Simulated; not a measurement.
SrMn2As2, space group P-3m1: site moment.

Method: PBEsol; plane-wave spin-polarised DFT, collinear, default PAW files, self-consistent single point. Run with cutoff 420 eV, 12×12×12 k-mesh, Fermi-Dirac occupations, smearing width 0.1 eV, search for lower states off, initial order antiferro q=(0,1/2,1/2) +--+, supercell matrix ([1, 0, 0], [0, 2, 0], [0, 1, 1]), start orbitals atoms, starting moments 0 0 3.5 -3.5 -3.5 3.5 0 0 0 0 μB. Functional: PBEsol. The state is antiferromagnetic and need not be the lowest. The cell is a computed entry of a database, at its computed volume; whether it is the phase that this substance takes at low temperature was not checked, so the results belong to this structure alone. The program's own search for lower states was off in the run that this rests on.

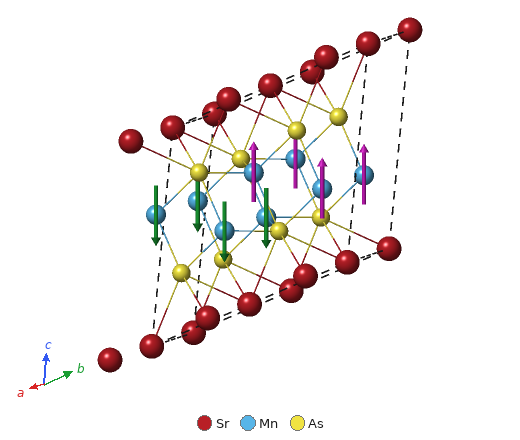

Site moment as arrows, the longest 3.31 μB. Up and down stand for the sign. Arrows give size and sign along the axis of quantisation, drawn up and down the page. The two directions have two colours. Bonds to atoms that aren't drawn are left out. 2×1×1 cells are drawn. Some periodic images of atoms are drawn too.

Q: What are the main numbers here, and why do they look so?

Of the site moment by atom, the largest in size is 3.31 μB, on Mn3. Opposed moments of equal size cancel, so the cell has no net moment. Symmetry leaves 3 kinds of site among the 10 atoms, and equivalent atoms carry values of equal size.

The run (SCF, PBEsol, spin-polarised, SrMn2As2, 10 atoms, k-mesh 12×12×12, cutoff 420 eV) took 2.4 min on 4 threads of Arm Neoverse V2, shared host.

[Hosts, paths, dates, database ids (printed as entryN), source tags and the programs' standing remarks are cut or masked in the printed files.]

[Where a cell is said to come from a database of computed structures, the database is the Materials Project.]
